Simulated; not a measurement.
# Monolayer HgBr₂: bands and energy distribution curves

A single sheet of HgBr₂, cut from the crystal (space group Cmc2₁), with relaxed atoms (a = 4.114 Å and b = 4.114 Å in the plane at 68.5°). On the left, the states along lines of the zone; on the right, cuts at fixed wave vector, each scaled to its own maximum. Taken from an r²SCAN calculation by the program (a plane-wave cutoff of 500 eV and 8 × 8 × 1 k-points). Zero is the highest filled state on the path.

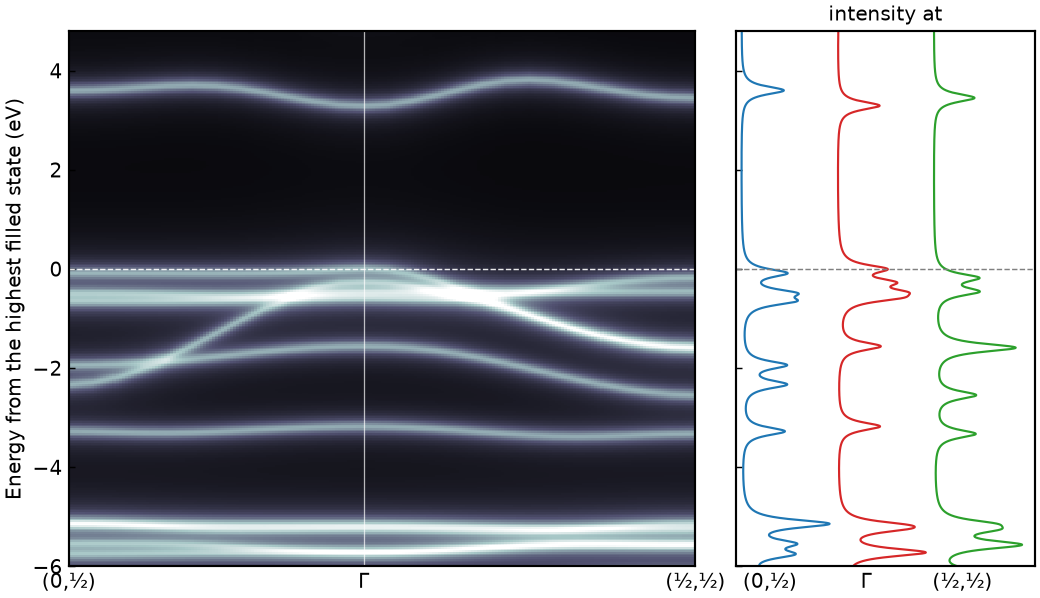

The gap on the path is 3.29 eV and direct, at Γ. Read downwards, the filled peaks at (½,½) begin at −0.18, −0.45, −1.59 and −2.54 eV.

For this picture levels are drawn 200 meV wide (full width at half height), and joined by number between the computed points, so a crossing can look like a narrow gap; bright means much weight. Labels in brackets are fractions of the surface cell's reciprocal vectors. Kohn–Sham levels stand in for the energies that photoemission would measure, and matrix elements, which fade or hide some bands in a real spectrum, are left out. Photoemission itself sees only the part below zero. Whether HgBr₂ takes this crystal structure at room conditions isn't tested here. Gaps from this functional are too small as a rule. Spin–orbit coupling is left out; a second run with it takes the gap on the mesh from 3.29 to 3.23 eV.

Measured cost: 47 s on 2 threads of Arm Neoverse V1, shared host (SCF, states at listed k-points, fields at the nuclei and DOS, r2SCAN, HgBr2, 3 atoms, k-mesh 8×8×1, cutoff 500 eV).
